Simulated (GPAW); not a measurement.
**CuI (Cmcm): G0W0 on several meshes in GPAW**

Aim: the GW shift of CuI (Cmcm) against the k mesh.

Program: GPAW 26.7.0. Level of theory: LDA and many-body steps on it, plane waves. Results are calculated unless marked as measured.

## (1) Starting point

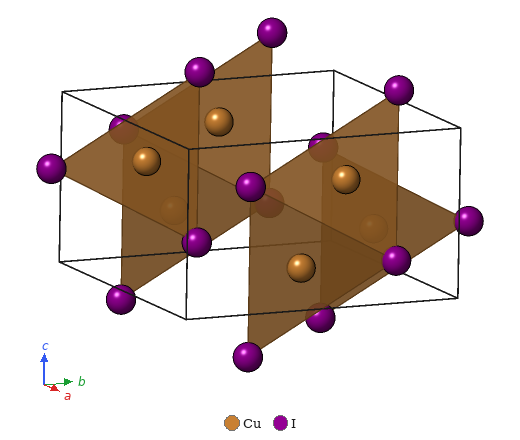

The starting structure, seen slightly off an axis (copper orange, iodine purple). This picture shows the conventional cell, with its axes. Some periodic images of atoms are drawn too.

As a file:

```
Cu I
1.0
     3.73317   -3.71109    0.00000
     3.73317    3.71109    0.00000
     0.00000    0.00000    4.30700
Cu I
2 2
Direct
  0.42044 0.57956 0.75000
  0.57956 0.42044 0.25000
  0.77004 0.22996 0.75000
  0.22996 0.77004 0.25000
```

The cell and positions are those that the Materials Project relaxed with its own functionals (PBE, PBE+U or r2SCAN), kept fixed. This is not the form that CuI usually takes at ambient conditions. Spin-orbit coupling is left out unless a step names it.

## (2) Empty states on the mesh, 2×2×2 mesh, 411 bands

This step: GPAW 26.7.0; DFT, LDA, plane waves, PAW.

The sums over transitions need many empty states on a uniform mesh; this step solves for them.

run.py reads:

```python
import json
import numpy as np
from gpaw.mpi import world
from gpaw import GPAW

calc = GPAW('gs.gpw').fixed_density(kpts={'size': (2, 2, 2), 'gamma': True},
    parallel={'domain': 1, 'band': 1},
    txt='nscf.txt')
calc.diagonalize_full_hamiltonian(nbands=411)
calc.write('full.gpw', mode='all')
res = {}
kpts = calc.get_ibz_k_points()
res['kpts'] = kpts
res['eigenvalues'] = [calc.get_eigenvalues(kpt=k) for k in range(len(kpts))]
res['n_electrons'] = calc.get_number_of_electrons()

if world.rank == 0:
    with open('result.json', 'w') as f:
        json.dump(res, f, default=lambda x: x.tolist())
```

Command:

```
> mpirun -n 4 gpaw python run.py
```

Numbers of over 12 decimals in the logs are rounded to 6 here.

The log of the run:

```text
Diagonalizing LCAO Hamiltonian
Converting LCAO to pw mode
convergence criteria:
- Maximum integral of absolute [eigenst]ate change: 4e-08 eV^2 / valence electron
maximum number of iterations: 100

SCF iterations
|iter     |     time |      energy | eigst |  dens |
|iter:   1|  |             | +0.92 |       |
|iter:   2|  |             | -0.37 |       |
|iter:   3|  |             | -1.92 |       |
[...]
|iter:   9|  |             | -6.48 |       |
|iter:  10|  |             | -7.28 |       |
|iter:  11|  |             | -7.67c|       |
SCF steps: 11
  __  _  _
 | _ |_)|_||  |
 |__||  | ||/\| - 26.7.0

Input parameters:
  mode=PW(ecut=600.0),
  convergence={'density': 1e-06, 'bands': -3},
  gpts=array([30, 30, 25]),
  kpts=MonkhorstPack(size=(2, 2, 2), gamma=True),
  maxiter=100,
  nbands=26,
  occupations=Occupations(name='fermi-dirac', width=0.001, fixmagmom=False),
  parallel={'domain': 1, 'band': 1},
  xc=XC(name='LDA')
Matrix size: 3997x3997
# Writing to full.gpw (mode='all')
  [... matrices ...]

timing:  # [seconds]
  Total: 97.328  # ━━━━━━━━━━━━━━━━━━━━━━━━━━━━━━━━━━━━━━━━━━━━━━━━━━━━━━━━━━
```

It took 1.7 min on 4 MPI ranks of Arm Neoverse V2, shared host; peak memory 4.8 GiB; 6.8 min of CPU time.

This step gave:

```yaml
gap: 0.8663 eV
k_of_the_valence_top: 0, 0, 0
k_of_the_conduction_bottom: 0, 0, 0
least_direct_gap: 0.8663 eV
k_points_computed: 6
lowest_point_of_the_top_converged_band_above_the_valence_top: 120.6222 eV
```

On this mesh the gap is 0.866 eV.

## (3) 2×2×2

Now the one-shot GW correction: screening in the RPA, then the self-energy of the levels asked for.

This step: G0W0 on LDA, plane waves, PAW.

run.py reads:

```python
import json
import numpy as np
from gpaw.mpi import world
from gpaw.response.g0w0 import G0W0

gw = G0W0('full.gpw',
    filename='gw',
    kpts=[0],
    bands=(16, 20),
    ecut=39,
    nbands=66,
    integrate_gamma='WS',
    ppa=True)
gw.calculate()
res = {mode: {k: v for k, v in r.items() if k != 'sigma_eskwn'}
       for mode, r in gw.all_results.items()}

if world.rank == 0:
    with open('result.json', 'w') as f:
        json.dump(res, f, default=lambda x: x.tolist())
```

Command:

```
> mpirun -n 4 gpaw python run.py
```

The log of the run:

```text
Using integrator: PointIntegrator
FrequencyGridDescriptor(from 0.000+0.000j to 0.000+27.211j eV, 2 points)
Nonperiodic BCs:  [False False False]
Using integrator: PointIntegrator
FrequencyGridDescriptor(from 0.000+0.000j to 0.000+27.211j eV, 2 points)
Nonperiodic BCs:  [False False False]
  ___  _ _ _
 |   || | | |
 | | || | | |
 |__ ||_____|
 |___|

BZ k-points: Symmetries present (total): 4

  [... matrices ...]
8 k-points: 2 x 2 x 2 Monkhorst-Pack grid + [1/4,1/4,1/4]
6 k-points in the irreducible part of the Brillouin zone
       k-points in crystal coordinates                weights
   0:     0.00000000    0.00000000    0.00000000          1/8
   1:     0.00000000    0.00000000    0.50000000          1/8
   2:     0.50000000    0.00000000    0.00000000          2/8
   3:     0.50000000    0.00000000    0.50000000          2/8
   4:     0.50000000    0.50000000    0.00000000          1/8
   5:     0.50000000    0.50000000    0.50000000          1/8

Distributing spins, k-points and bands (1 x 1 x 4) over 4 processes
Number of blocks: 1

Quasi particle states:
k-points (IBZ indices): [0]
Band range: (16, 20)
  [... matrices ...]
Computational parameters:
Plane wave cut-off: 39 eV
Number of bands: 66
Coulomb cutoff: None
Broadening: 0.1 eV

fxc modes: GW
Kernel: RPA
Using Godby-Needs plasmon-pole approximation:
  Fitting energy: i*E0, E0 = 1.000 Hartree
Summing all q:

Calculating screened Coulomb potential
No Coulomb truncation
FrequencyGridDescriptor(from 0.000+0.000j to 0.000+27.211j eV, 2 points)
Removing empty qpoint cache files...

Calculating chi0 body with:
    Ground state adapter containing:
    Number of spins: 1
    Number of kpoints: 8
    Number of irreducible kpoints: 6
    Number of completely occupied states: 18
    Number of partially occupied states: 18
    Occupied states memory: 6.179810 M / cpu

    Linear response parametrization:
    q_c: [0.0, 0.0, 0.0]
    Number of frequency points: 2
    Planewave cutoff: 39.0
    Number of bands: 66
    Number of planewaves: 73
    Broadening (eta): 1e-06
    comm.size: 4
    kncomm.size: 4
    blockcomm.size: 1

    Memory estimate of potentially large arrays:
        chi0_wGG: 0.162628 M / cpu
Integrating chi0 body.

Symmetries of q_c:
    Direct symmetries (Uq -> q): 4
    Indirect symmetries (TUq -> q): 0
In total 4 allowed symmetries.

  [... matrices ...]
6 groups of equivalent kpoints. 25.0% reduction.

Integral kind: response function
Integrating chi0 head and wings.

Symmetries of q_c:
    Direct symmetries (Uq -> q): 4
    Indirect symmetries (TUq -> q): 0
In total 4 allowed symmetries.

  [... matrices ...]
6 groups of equivalent kpoints. 25.0% reduction.

Integral kind: response function wings

Calculating chi0 body with:
    Ground state adapter containing:
    Number of spins: 1
    Number of kpoints: 8
    Number of irreducible kpoints: 6
    Number of completely occupied states: 18
    Number of partially occupied states: 18
    Occupied states memory: 6.179810 M / cpu

    Linear response parametrization:
[... the further q-points ...]

Results:
f:      Occupation numbers
eps:     KS-eigenvalues [eV]
vxc:     KS vxc [eV]
exx:     Exact exchange [eV]
sigma:   Self-energies [eV]
dsigma:  Self-energy derivatives
Z:       Renormalization factors
qp:      QP-energies [eV]

k-point 0 (0): (0.000, 0.000, 0.000)                GW
band       f     eps     vxc     exx   sigma  dsigma       Z      qp
                                                                   GW
  16   1.000   2.576 -24.384 -28.696   3.841  -0.318   0.759   2.218
  17   1.000   3.510 -29.283 -34.450   4.403  -0.323   0.756   2.933
  18   0.000   4.377 -14.521 -10.129  -3.015  -0.246   0.802   5.482
  19   0.000   5.163  -9.798  -6.052  -3.095  -0.239   0.807   5.688
```

Elapsed: 8 s, on 4 MPI ranks; peak memory 1.3 GiB.

Numbers from this step:

- G0W0 gap on the points computed: 2.549 eV
- least direct G0W0 gap on the computed points: 2.549 eV
- Z at the valence top: 0.7560
- Z at the conduction bottom: 0.8024
- starting gap on the mesh: 0.8663 eV
- k of the valence top: 0, 0, 0
- k of the conduction bottom: 0, 0, 0

The gap on the mesh goes from 0.87 eV to 2.55 eV, a correction of +1.68 eV.

## (4) Empty states on the mesh, 4×4×4 mesh, 76 bands

This step: DFT, LDA, plane waves, PAW.

run.py reads:

```python
import json
import numpy as np
from gpaw.mpi import world
from gpaw import GPAW

calc = GPAW('gs.gpw').fixed_density(kpts={'size': (4, 4, 4), 'gamma': True},
    nbands=88,
    convergence={'bands': 76},
    txt='nscf.txt')
calc.write('full.gpw', mode='all')
res = {}
kpts = calc.get_ibz_k_points()
res['kpts'] = kpts
res['eigenvalues'] = [calc.get_eigenvalues(kpt=k) for k in range(len(kpts))]
res['n_electrons'] = calc.get_number_of_electrons()

if world.rank == 0:
    with open('result.json', 'w') as f:
        json.dump(res, f, default=lambda x: x.tolist())
```

Command:

```
> mpirun -n 4 gpaw python run.py
```

The log of the run:

```text
Diagonalizing LCAO Hamiltonian
Converting LCAO to pw mode
convergence criteria:
- Maximum integral of absolute [eigenst]ate change: 4e-08 eV^2 / valence electron
maximum number of iterations: 100

SCF iterations
|iter     |     time |      energy | eigst |  dens |
|iter:   1|  |             | +3.85 |       |
|iter:   2|  |             | +2.52 |       |
|iter:   3|  |             | +1.58 |       |
[...]
|iter:  14|  |             | -6.51 |       |
|iter:  15|  |             | -6.94 |       |
|iter:  16|  |             | -7.46c|       |
SCF steps: 16
  __  _  _
 | _ |_)|_||  |
 |__||  | ||/\| - 26.7.0

Input parameters:
  mode=PW(ecut=600.0),
  convergence={'bands': 76},
  gpts=array([30, 30, 25]),
  kpts=MonkhorstPack(size=(4, 4, 4), gamma=True),
  maxiter=100,
  nbands=88,
  occupations=Occupations(name='fermi-dirac', width=0.001, fixmagmom=False),
  parallel={},
  xc=XC(name='LDA')
# Writing to full.gpw (mode='all')
  [... matrices ...]

timing:  # [seconds]
  Total: 0.061  # ━━━━━━━━━━━━━━━━━━━━━━━━━━━━━━━━━━━━━━━━━━━━━━━━━━━━━━━━━━━
```

Elapsed: 45 s, on 4 MPI ranks; peak memory 0.99 GiB; 3 min of CPU time.

This step gave:

- gap: 0.8663 eV
- k of the valence top: 0, 0, 0
- k of the conduction bottom: 0, 0, 0
- least direct gap: 0.8663 eV
- k points computed: 24
- lowest point of the top converged band, above the valence top: 30.39 eV

On this mesh the gap is 0.866 eV.

## (5) 4×4×4

This step: G0W0 on LDA, plane waves, PAW.

run.py reads:

```python
import json
import numpy as np
from gpaw.mpi import world
from gpaw.response.g0w0 import G0W0

gw = G0W0('full.gpw',
    filename='gw',
    kpts=[0],
    bands=(16, 20),
    ecut=39,
    nbands=66,
    integrate_gamma='WS',
    ppa=True)
gw.calculate()
res = {mode: {k: v for k, v in r.items() if k != 'sigma_eskwn'}
       for mode, r in gw.all_results.items()}

if world.rank == 0:
    with open('result.json', 'w') as f:
        json.dump(res, f, default=lambda x: x.tolist())
```

Command:

```
> mpirun -n 4 gpaw python run.py
```

The log of the run:

```text
Using integrator: PointIntegrator
FrequencyGridDescriptor(from 0.000+0.000j to 0.000+27.211j eV, 2 points)
Nonperiodic BCs:  [False False False]
Using integrator: PointIntegrator
FrequencyGridDescriptor(from 0.000+0.000j to 0.000+27.211j eV, 2 points)
Nonperiodic BCs:  [False False False]
  ___  _ _ _
 |   || | | |
 | | || | | |
 |__ ||_____|
 |___|

BZ k-points: Symmetries present (total): 4

  [... matrices ...]
64 k-points: 4 x 4 x 4 Monkhorst-Pack grid + [1/8,1/8,1/8]
24 k-points in the irreducible part of the Brillouin zone
       k-points in crystal coordinates                weights
   0:     0.00000000    0.00000000    0.00000000          1/64
   1:     0.00000000    0.00000000    0.25000000          2/64
   2:     0.00000000    0.00000000    0.50000000          1/64
[...]
9:     0.25000000    0.00000000    0.25000000          4/64
          ...
  23:     0.50000000    0.50000000    0.50000000          1/64

Distributing spins, k-points and bands (1 x 1 x 4) over 4 processes
Number of blocks: 1

Quasi particle states:
k-points (IBZ indices): [0]
Band range: (16, 20)
  [... matrices ...]
Computational parameters:
Plane wave cut-off: 39 eV
Number of bands: 66
Coulomb cutoff: None
Broadening: 0.1 eV

fxc modes: GW
Kernel: RPA
Using Godby-Needs plasmon-pole approximation:
  Fitting energy: i*E0, E0 = 1.000 Hartree
Summing all q:

Calculating screened Coulomb potential
No Coulomb truncation
FrequencyGridDescriptor(from 0.000+0.000j to 0.000+27.211j eV, 2 points)
Removing empty qpoint cache files...

Calculating chi0 body with:
    Ground state adapter containing:
    Number of spins: 1
    Number of kpoints: 64
    Number of irreducible kpoints: 24
    Number of completely occupied states: 18
    Number of partially occupied states: 18
    Occupied states memory: 6.179810 M / cpu

    Linear response parametrization:
    q_c: [0.0, 0.0, 0.0]
    Number of frequency points: 2
    Planewave cutoff: 39.0
    Number of bands: 66
    Number of planewaves: 73
    Broadening (eta): 1e-06
    comm.size: 4
    kncomm.size: 4
    blockcomm.size: 1

    Memory estimate of potentially large arrays:
        chi0_wGG: 0.162628 M / cpu
Integrating chi0 body.

Symmetries of q_c:
    Direct symmetries (Uq -> q): 4
    Indirect symmetries (TUq -> q): 0
In total 4 allowed symmetries.

  [... matrices ...]
24 groups of equivalent kpoints. 62.5% reduction.

Integral kind: response function
Integrating chi0 head and wings.

Symmetries of q_c:
    Direct symmetries (Uq -> q): 4
    Indirect symmetries (TUq -> q): 0
In total 4 allowed symmetries.

  [... matrices ...]
24 groups of equivalent kpoints. 62.5% reduction.

Integral kind: response function wings

Calculating chi0 body with:
    Ground state adapter containing:
    Number of spins: 1
    Number of kpoints: 64
    Number of irreducible kpoints: 24
    Number of completely occupied states: 18
    Number of partially occupied states: 18
    Occupied states memory: 6.179810 M / cpu

    Linear response parametrization:
[... the further q-points ...]

Results:
f:      Occupation numbers
eps:     KS-eigenvalues [eV]
vxc:     KS vxc [eV]
exx:     Exact exchange [eV]
sigma:   Self-energies [eV]
dsigma:  Self-energy derivatives
Z:       Renormalization factors
qp:      QP-energies [eV]

k-point 0 (0): (0.000, 0.000, 0.000)                GW
band       f     eps     vxc     exx   sigma  dsigma       Z      qp
                                                                   GW
  16   1.000   2.576 -24.384 -28.657   3.632  -0.302   0.768   2.083
  17   1.000   3.510 -29.283 -34.116   4.038  -0.305   0.766   2.902
  18   0.000   4.377 -14.521 -10.374  -2.665  -0.230   0.813   5.582
  19   0.000   5.163  -9.798  -6.139  -2.852  -0.224   0.817   5.822
```

Elapsed: 81 s, on 4 MPI ranks; peak memory 1.8 GiB.

This step gave:

```
G0W0 gap on the points computed              : 2.680 eV
least direct G0W0 gap on the computed points : 2.680 eV
Z at the valence top                         : 0.7664
Z at the conduction bottom                   : 0.8129
starting gap on the mesh                     : 0.8663 eV
k of the valence top                         : 0, 0, 0
k of the conduction bottom                   : 0, 0, 0
```

Against G0W0 in GPAW (2×2×2 mesh, 66 bands, screening to 39 eV, Godby-Needs plasmon pole), the gap moves by +0.131 eV.

## (6) Side by side

Times are wall times on 4 MPI ranks of Arm Neoverse V2, shared host, good to a factor of about two.

```csv
run,mesh,bands,screening cutoff (eV),DFT gap (eV),gap on the mesh (eV),direct (eV),time
2×2×2,2×2×2,66,39,0.866,2.549,2.549,8 s
4×4×4,4×4×4,66,39,0.866,2.680,2.680,81 s
```

## (7) Summary of results

| Item | Value |
| --- | --- |
| 2×2×2 | 2.549 eV |
| 4×4×4 | 2.680 eV |
| known limits | not at the basis limit; d shell near the gap, gap tends to lie low; no spin-orbit coupling; coarse k mesh |

In words: 4×4×4: +0.131 eV against 2×2×2. Bands and cutoff are finite, so the gap is not at the basis limit. The miss can reach some tenths of an eV and take either sign; the mesh is an error of its own. These stock PAW sets were not made for GW; the filled d or f shell of I lies in the frozen core, which bears on start and correction. In the G0W0 runs levels were corrected at 1 k point alone, so a gap called «on the mesh» is the least over those, and an edge elsewhere would be missed. The 2×2×2 mesh is coarse for this cell, which bears on the long-range parts of exchange and screening. Mesh or cutoff lie under what a gap needs, so these runs test behaviour and cost; their gaps are not to be quoted. A d shell, filled or nearly so, lies near the gap. One-shot GW converges very slowly in bands there, not always from below, and on a semilocal start the gap tends to come out low; starts rich in exact exchange can overshoot instead. The many-body steps are scalar-relativistic: spin-orbit coupling is not in them.

[Paths, hosts, dates, memory and timing lines, banners, echoed tables and standing remarks are left out of the program output.]

[Logs are printed without paths, hosts, clocks, repeated set-up lines and the standing remarks that a program may print on its own settings, such as how far it seeks lower states.]

[Runs of the session that timed out or met a known fault of the program may be left out.]

[Hosts, paths, dates, database ids (printed as entryN), source tags and the programs' standing remarks are cut or masked in the printed files.]
